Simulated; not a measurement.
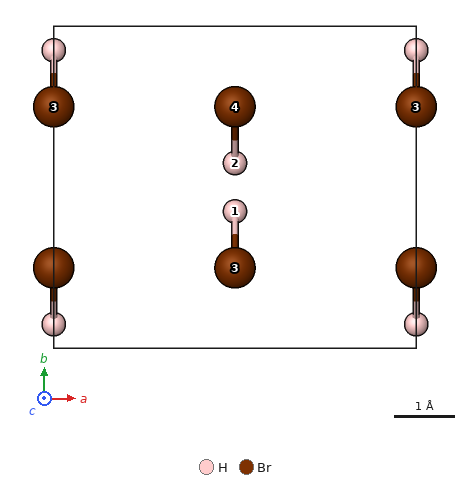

**Figure 1.** The structure as given in the input (ball-and-stick view of the cell 2 times as large as that of the calculation, set on its symmetry axes, along the c axis; atoms are numbered from 1 in the order of the input). Near neighbours in the crystal (not all of them lie inside the picture): H has 1 Br at 1.38 Å; Br has 1 H at 1.38 Å.

# Geometry relaxation of HBr (part 1 of 3)

System: HBr (Cmc2₁, 4 atoms in the cell).
Method: DFT, PBE, PAW with the program's default frozen-core files, scalar-relativistic, no spin polarisation.

The structure derives from an entry of the Crystallography Open Database. It belongs to a series of runs on one base structure; here: cell and atoms relaxed, PAW files. Figures and captions count atoms from 1; the log counts them from 0 in places.

## The input
```yaml
crystal:
  lattice:
    - [3.06, -2.72, 0.0]
    - [3.06, 2.72, 0.0]
    - [0.0, 0.0, 5.614]
  atoms:
    - { symbol: H, position: [0.925, 0.075, 0.179] }
    - { symbol: H, position: [0.075, 0.925, 0.679] }
    - { symbol: Br, position: [0.75, 0.25, 0.0] }
    - { symbol: Br, position: [0.25, 0.75, 0.5] }
kpoints:
  mp_grid: { grid: [6, 6, 5] }
scf:
  occupations: { method: fermi_dirac, width: 0.02 }
hamiltonian:
  xc: pbe
  pseudopotentials: { kind: paw }
output:
  forces: true
  stress: true
  write_density: true
  write_potential: true
  elf: true
  volumetric_format: npy
relax:
  f_tol: 0.005
  max_steps: 50
  cell: {}
```

Run on 1 thread of Arm Neoverse V2, 24 GiB of memory available, shared host.

Command:
```bash
dft run input.yaml --threads 1 --pin off --max-ram 3072MiB --backend cpu --events-out ev --progress --plain --runs-dir out
```

## What the program printed
```
Engine: dft, aarch64-unknown-linux-gnu
Pseudopotentials: kind: paw
Pseudopotential: H, paw, valence charge 1, recommended cutoff 420 eV (normal), H.paw
Pseudopotential: Br, paw, valence charge 7, recommended cutoff 420 eV (normal), Br.paw
Functional definition: PBE
  parameter kappa = 0.804
  parameter beta = 0.06672455060314922
  exchange = pbe_x(kappa = kappa, mu = beta*pi^2/3)
  correlation = pbe_c(beta = beta)
Crystal: 4 atoms, lattice volume = 93.453 Å³
Basis set: ecut = 420 eV, 1825 PW (Γ), exchange–correlation on 60×60×80 points (8 copies of the dense FFT grid, shifted against one another)
Bands: 12, of which v1, the nominal top of the filled ones, is band 8 counted from 1 (7 counted from 0)
Symmetry: 4 space group operations
Space group: Cmc21 (ITA 36), of the structure as read, at distance tolerance 4.5e-5 Å
k-points: 39 of 180 (time reversal used)
Non-local potential: H, projectors of the file, l = 0: 2, l = 1: 1
Non-local potential: Br, projectors of the file, l = 0: 2, l = 1: 2, l = 2: 2
PAW form: soft (Blöchl's): semilocal exchange-correlation on the pseudo side does not see the compensation charge
PAW one-centre angular grid: H, 110 points (default); XC on 64 Gauss nodes
PAW one-centre angular grid: Br, 110 points (default); XC on 64 Gauss nodes
Initial density: superposition of atomic densities (neutral atoms: chi_scale 0, normalization atom), corrected by the library's trained network
Initial wavefunctions: pseudopotential atomic-orbital guess
Functional: x = pbe(κ = 0.804, μ = 0.2195149727645171), c = pbe(β = 0.06672455060314922)
SCF iter   1: F=—  HF=-5598.946458 eV  |F-HF|=—  |Δ(HF+E_count)|=         —  Δρ=1.08e-3  dr2=5.71e-4  ethr=1.77e-3  ⟨swp⟩=7.5  Hψ=3647  notcnv=0
preconditioner: auto → none  [insulator: Δε(μ)=4.769 eV  Ē_g=12.423 eV  σ=0.020 eV  W_gap=1.00  n_scr=14 (ndim 8)  ℏωp=15.4 eV  f_vac=0.034  D(μ)=0.00/eV (n_scr^D=0)  ε∞_Penn≈2.5]
SCF iter   2: F=—  HF=-5598.947157 eV  |F-HF|=—  |Δ(HF+E_count)|=   6.98e-4  Δρ=5.21e-4  dr2=9.70e-5  ethr=3.57e-6  ⟨swp⟩=3.4  Hψ=1504  notcnv=0
SCF iter   3: F=—  HF=-5598.947316 eV  |F-HF|=—  |Δ(HF+E_count)|=   1.59e-4  Δρ=1.62e-4  dr2=1.93e-5  ethr=6.06e-7  ⟨swp⟩=2.0  Hψ=702  notcnv=0
SCF iter   4: F=—  HF=-5598.947321 eV  |F-HF|=—  |Δ(HF+E_count)|=   5.33e-6  Δρ=5.14e-5  dr2=7.78e-7  ethr=1.21e-7  ⟨swp⟩=2.4  Hψ=751  notcnv=0
iter 5 did not close the SCF: its close was put off for the readings that it lacked (scf_convergence_deferred on its scf_iter line)
SCF iter   5: F=-5598.947323 eV  HF=-5598.947323 eV  |F-HF|=1.30e-8  |Δ(HF+E_count)|=   2.17e-6  Δρ=4.14e-6  dr2=8.10e-9  ethr=4.86e-9  ⟨swp⟩=2.0  Hψ=759  notcnv=0
SCF iter   6: F=-5598.947323 eV  HF=-5598.947323 eV  |F-HF|=1.19e-9  |Δ(HF+E_count)|=   1.26e-8  Δρ=1.15e-6  dr2=6.04e-10  ethr=5.07e-11  ⟨swp⟩=7.1  Hψ=3083  notcnv=0
SCF 1 converged in 6 iterations: F = -5598.947323 eV  dr2 = 6.04e-10
  greatest PAW one-centre occupation: 0.916 electrons in one spin orbital (limit 2), on the Br atom at site 3 (counted from 0), in its partial waves of l = 0
relax step   1: F+E_penalty+E_count = -5598.94732310 eV  Δ(F+E_penalty+E_count) = +0.000e0 eV  max|allowed force component| = 1.221e0 eV/Å  Δτ_max = 0.0000 Å  P = +3.499 GPa  Ω = 93.453 Å³  (6 SCF iters, dr2 threshold 1.00e-7 eV, accepted)
Crystal: 4 atoms, lattice volume = 100.139 Å³
Basis set: ecut = 420 eV, 1945 PW (Γ), exchange–correlation on 60×60×80 points (8 copies of the dense FFT grid, shifted against one another)
Initial density: handed on by an earlier stage of this run
Initial wavefunctions: those handed on with the density
iter 1 solved again at ethr=1.22e-4 eV; its pass at ethr=3.10e-3 eV (dr2=1.96e-2 eV) is discarded
SCF iter   1: F=—  HF=-5599.076176 eV  |F-HF|=—  |Δ(HF+E_count)|=         —  Δρ=4.82e-3  dr2=1.93e-2  ethr=1.22e-4  ⟨swp⟩=1.9  Hψ=3955  notcnv=0
preconditioner: auto → none  [insulator: Δε(μ)=4.619 eV  Ē_g=12.095 eV  σ=0.020 eV  W_gap=1.00  n_scr=16 (ndim 8)  ℏωp=14.8 eV  f_vac=0.049  D(μ)=0.00/eV (n_scr^D=0)  ε∞_Penn≈2.5]
SCF iter   2: F=—  HF=-5599.070121 eV  |F-HF|=—  |Δ(HF+E_count)|=   6.06e-3  Δρ=1.80e-3  dr2=1.93e-3  ethr=1.21e-4  ⟨swp⟩=2.3  Hψ=860  notcnv=0
SCF iter   3: F=—  HF=-5599.069840 eV  |F-HF|=—  |Δ(HF+E_count)|=   2.81e-4  Δρ=4.85e-4  dr2=1.49e-4  ethr=1.21e-5  ⟨swp⟩=2.2  Hψ=788  notcnv=0
SCF iter   4: F=—  HF=-5599.069845 eV  |F-HF|=—  |Δ(HF+E_count)|=   4.83e-6  Δρ=9.06e-5  dr2=7.66e-6  ethr=9.28e-7  ⟨swp⟩=2.8  Hψ=798  notcnv=0
SCF iter   5: F=-5599.069846 eV  HF=-5599.069846 eV  |F-HF|=7.35e-8  |Δ(HF+E_count)|=   1.57e-6  Δρ=2.06e-5  dr2=3.68e-7  ethr=2.50e-9  ⟨swp⟩=8.9  Hψ=3582  notcnv=0
SCF 2 converged in 5 iterations: F = -5599.069846 eV  dr2 = 3.68e-7
[... from here on the iterations of each SCF are left out, up to the last one ...]
relax step   2: F+E_penalty+E_count = -5599.06984645 eV  Δ(F+E_penalty+E_count) = -1.225e-1 eV  max|allowed force component| = 3.561e-1 eV/Å  Δτ_max = 0.0321 Å  P = +1.050 GPa  Ω = 100.139 Å³  energy of the carried Pulay correction = -2.234e-3 eV  (5 SCF iters, dr2 threshold 4.00e-7 eV, accepted)
Crystal: 4 atoms, lattice volume = 105.618 Å³
Basis set: ecut = 420 eV, 2057 PW (Γ), exchange–correlation on 60×60×80 points (8 copies of the dense FFT grid, shifted against one another)
preconditioner: auto → none  [insulator: Δε(μ)=4.756 eV  Ē_g=11.995 eV  σ=0.020 eV  W_gap=1.00  n_scr=16 (ndim 8)  ℏωp=14.5 eV  f_vac=0.095  D(μ)=0.00/eV (n_scr^D=0)  ε∞_Penn≈2.5]
SCF 3 converged in 6 iterations: F = -5599.092518 eV  dr2 = 1.81e-7
relax step   3: F+E_penalty+E_count = -5599.09251756 eV  Δ(F+E_penalty+E_count) = -2.267e-2 eV  max|allowed force component| = 2.064e-1 eV/Å  Δτ_max = 0.1951 Å  P = +0.601 GPa  Ω = 105.618 Å³  energy of the carried Pulay correction = -3.953e-3 eV  (6 SCF iters, dr2 threshold 4.00e-7 eV, accepted)
Crystal: 4 atoms, lattice volume = 107.672 Å³
Basis set: ecut = 420 eV, 2097 PW (Γ), exchange–correlation on 60×60×80 points (8 copies of the dense FFT grid, shifted against one another)
preconditioner: auto → none  [insulator: Δε(μ)=4.699 eV  Ē_g=11.946 eV  σ=0.020 eV  W_gap=1.00  n_scr=16 (ndim 8)  ℏωp=14.3 eV  f_vac=0.076  D(μ)=0.00/eV (n_scr^D=0)  ε∞_Penn≈2.4]
SCF 4 converged in 6 iterations: F = -5599.104217 eV  dr2 = 9.68e-9
relax step   4: F+E_penalty+E_count = -5599.10421725 eV  Δ(F+E_penalty+E_count) = -1.170e-2 eV  max|allowed force component| = 9.730e-2 eV/Å  Δτ_max = 0.0872 Å  P = -0.111 GPa  Ω = 107.672 Å³  energy of the carried Pulay correction = -4.574e-3 eV  (6 SCF iters, dr2 threshold 4.00e-7 eV, accepted)
Crystal: 4 atoms, lattice volume = 108.167 Å³
Basis set: ecut = 420 eV, 2105 PW (Γ), exchange–correlation on 60×60×80 points (8 copies of the dense FFT grid, shifted against one another)
preconditioner: auto → none  [insulator: Δε(μ)=4.706 eV  Ē_g=11.932 eV  σ=0.020 eV  W_gap=1.00  n_scr=16 (ndim 8)  ℏωp=14.3 eV  f_vac=0.074  D(μ)=0.00/eV (n_scr^D=0)  ε∞_Penn≈2.4]
SCF 5 converged in 4 iterations: F = -5599.107390 eV  dr2 = 7.04e-8
relax step   5: F+E_penalty+E_count = -5599.10738978 eV  Δ(F+E_penalty+E_count) = -3.173e-3 eV  max|allowed force component| = 7.499e-2 eV/Å  Δτ_max = 0.0049 Å  P = -0.073 GPa  Ω = 108.167 Å³  energy of the carried Pulay correction = -4.721e-3 eV  (4 SCF iters, dr2 threshold 4.00e-7 eV, accepted)
Crystal: 4 atoms, lattice volume = 111.468 Å³
Basis set: ecut = 420 eV, 2185 PW (Γ), exchange–correlation on 60×60×80 points (8 copies of the dense FFT grid, shifted against one another)
preconditioner: auto → none  [insulator: Δε(μ)=4.822 eV  Ē_g=11.930 eV  σ=0.020 eV  W_gap=1.00  n_scr=16 (ndim 8)  ℏωp=14.1 eV  f_vac=0.095  D(μ)=0.00/eV (n_scr^D=0)  ε∞_Penn≈2.4]
SCF 6 converged in 5 iterations: F = -5599.112551 eV  dr2 = 2.13e-8
relax step   6: F+E_penalty+E_count = -5599.11255060 eV  Δ(F+E_penalty+E_count) = -5.161e-3 eV  max|allowed force component| = 7.087e-3 eV/Å  Δτ_max = 0.0147 Å  P = -0.001 GPa  Ω = 111.468 Å³  energy of the carried Pulay correction = -5.688e-3 eV  (5 SCF iters, dr2 threshold 3.51e-7 eV, accepted)
Crystal: 4 atoms, lattice volume = 112.461 Å³
Basis set: ecut = 420 eV, 2197 PW (Γ), exchange–correlation on 60×60×80 points (8 copies of the dense FFT grid, shifted against one another)
preconditioner: auto → none  [insulator: Δε(μ)=4.868 eV  Ē_g=11.927 eV  σ=0.020 eV  W_gap=1.00  n_scr=16 (ndim 8)  ℏωp=14.0 eV  f_vac=0.100  D(μ)=0.00/eV (n_scr^D=0)  ε∞_Penn≈2.4]
SCF 7 converged in 5 iterations: F = -5599.113016 eV  dr2 = 6.31e-9
relax step   7: F+E_penalty+E_count = -5599.11301611 eV  Δ(F+E_penalty+E_count) = -4.655e-4 eV  max|allowed force component| = 1.787e-2 eV/Å  Δτ_max = 0.0074 Å  P = +0.006 GPa  Ω = 112.461 Å³  energy of the carried Pulay correction = -5.973e-3 eV  (5 SCF iters, dr2 threshold 1.52e-8 eV, accepted)
Crystal: 4 atoms, lattice volume = 112.119 Å³
preconditioner: auto → none  [insulator: Δε(μ)=4.867 eV  Ē_g=11.927 eV  σ=0.020 eV  W_gap=1.00  n_scr=16 (ndim 8)  ℏωp=14.0 eV  f_vac=0.097  D(μ)=0.00/eV (n_scr^D=0)  ε∞_Penn≈2.4]
SCF 8 converged in 4 iterations: F = -5599.113230 eV  dr2 = 1.08e-8
relax step   8: F+E_penalty+E_count = -5599.11323036 eV  Δ(F+E_penalty+E_count) = -2.143e-4 eV  max|allowed force component| = 1.017e-2 eV/Å  Δτ_max = 0.0020 Å  P = -0.001 GPa  Ω = 112.119 Å³  energy of the carried Pulay correction = -5.875e-3 eV  (4 SCF iters, dr2 threshold 2.00e-8 eV, accepted)
Crystal: 4 atoms, lattice volume = 111.403 Å³
preconditioner: auto → none  [insulator: Δε(μ)=4.866 eV  Ē_g=11.933 eV  σ=0.020 eV  W_gap=1.00  n_scr=16 (ndim 8)  ℏωp=14.1 eV  f_vac=0.094  D(μ)=0.00/eV (n_scr^D=0)  ε∞_Penn≈2.4]
SCF 9 converged in 5 iterations: F = -5599.113531 eV  dr2 = 1.36e-9
relax step   9: F+E_penalty+E_count = -5599.11353105 eV  Δ(F+E_penalty+E_count) = -3.007e-4 eV  max|allowed force component| = 3.880e-3 eV/Å  Δτ_max = 0.0062 Å  P = +0.005 GPa  Ω = 111.403 Å³  energy of the carried Pulay correction = -5.669e-3 eV  (5 SCF iters, dr2 threshold 6.47e-9 eV, accepted)
Basis set: ecut = 420 eV, 2185 PW (Γ), exchange–correlation on 64×64×80 points (8 copies of the dense FFT grid, shifted against one another)
Initial wavefunctions: pseudopotential atomic-orbital guess (no wavefunctions were taken with the density)
preconditioner: auto → none  [insulator: Δε(μ)=4.864 eV  Ē_g=11.931 eV  σ=0.020 eV  W_gap=1.00  n_scr=16 (ndim 8)  ℏωp=14.1 eV  f_vac=0.095  D(μ)=0.00/eV (n_scr^D=0)  ε∞_Penn≈2.4]
SCF 10 converged in 6 iterations: F = -5599.124163 eV  dr2 = 4.88e-12
relax step  10: F+E_penalty+E_count = -5599.12416269 eV  Δ(F+E_penalty+E_count) = -1.063e-2 eV  max|allowed force component| = 1.039e-3 eV/Å  Δτ_max = 0.0000 Å  P = +0.077 GPa  Ω = 111.403 Å³  stress off target by 1.76e-1 GPa  SCF on the basis re-selected at this cell (its energy is not comparable with the rows above)  (6 SCF iters)
basis re-selected at this cell: Δ(F+E_penalty+E_count) = -1.063e-2 eV, ΔP = +0.072 GPa vs the last step (what re-selecting the basis moved, of the pressure what is left beyond the Pulay correction that the steps carried, after the strain that the cell walked since its last selection, with what the two solves' SCF thresholds leave and, on support functions, any second-order correction that the steps lacked; it is no measure of the basis error at this ecutwfc). The dense FFT grid was sized anew with the basis: this SCF ran on 32×32×40 points, the steps before it on 30×30×40, so part of this shift can come from that change (see relax.cell in the input reference). This SCF's stress stands 1.76e-1 GPa from its target on what of the cell is left free (relax.cell.stress_tol is 5.00e-2 GPa) and its largest allowed force component is 1.04e-3 eV/Å (relax.f_tol is 5.00e-3 eV/Å): not within both, so this SCF does not close the relaxation
Crystal: 4 atoms, lattice volume = 113.836 Å³
Basis set: ecut = 420 eV, 2229 PW (Γ), exchange–correlation on 64×64×80 points (8 copies of the dense FFT grid, shifted against one another)
preconditioner: auto → none  [insulator: Δε(μ)=4.893 eV  Ē_g=11.905 eV  σ=0.020 eV  W_gap=1.00  n_scr=16 (ndim 8)  ℏωp=13.9 eV  f_vac=0.110  D(μ)=0.00/eV (n_scr^D=0)  ε∞_Penn≈2.4]
SCF 11 converged in 5 iterations: F = -5599.125559 eV  dr2 = 6.23e-9
relax step  11: F+E_penalty+E_count = -5599.12555912 eV  Δ(F+E_penalty+E_count) = -1.396e-3 eV  max|allowed force component| = 1.803e-2 eV/Å  Δτ_max = 0.0048 Å  P = +0.011 GPa  Ω = 113.836 Å³  energy of the carried Pulay correction = -6.502e-4 eV  (5 SCF iters, dr2 threshold 7.76e-8 eV, accepted)
Crystal: 4 atoms, lattice volume = 118.372 Å³
Basis set: ecut = 420 eV, 2307 PW (Γ), exchange–correlation on 64×64×80 points (8 copies of the dense FFT grid, shifted against one another)
preconditioner: auto → none  [insulator: Δε(μ)=4.981 eV  Ē_g=11.895 eV  σ=0.020 eV  W_gap=1.00  n_scr=16 (ndim 8)  ℏωp=13.7 eV  f_vac=0.147  D(μ)=0.00/eV (n_scr^D=0)  ε∞_Penn≈2.3]
SCF 12 converged in 6 iterations: F = -5599.125259 eV  dr2 = 1.76e-9
relax step  12: F+E_penalty+E_count = -5599.12525858 eV  Δ(F+E_penalty+E_count) = +3.005e-4 eV  max|allowed force component| = 8.224e-2 eV/Å  Δτ_max = 0.0317 Å  P = +0.168 GPa  Ω = 118.372 Å³  energy of the carried Pulay correction = -1.969e-3 eV  (6 SCF iters, dr2 threshold 3.74e-8 eV, accepted)
```

Time and hardware: the run behind this (4 atoms in its input) took 73 s of wall time on one thread of Arm Neoverse V2. The machine was shared, so the time is rough. The program was a development build.
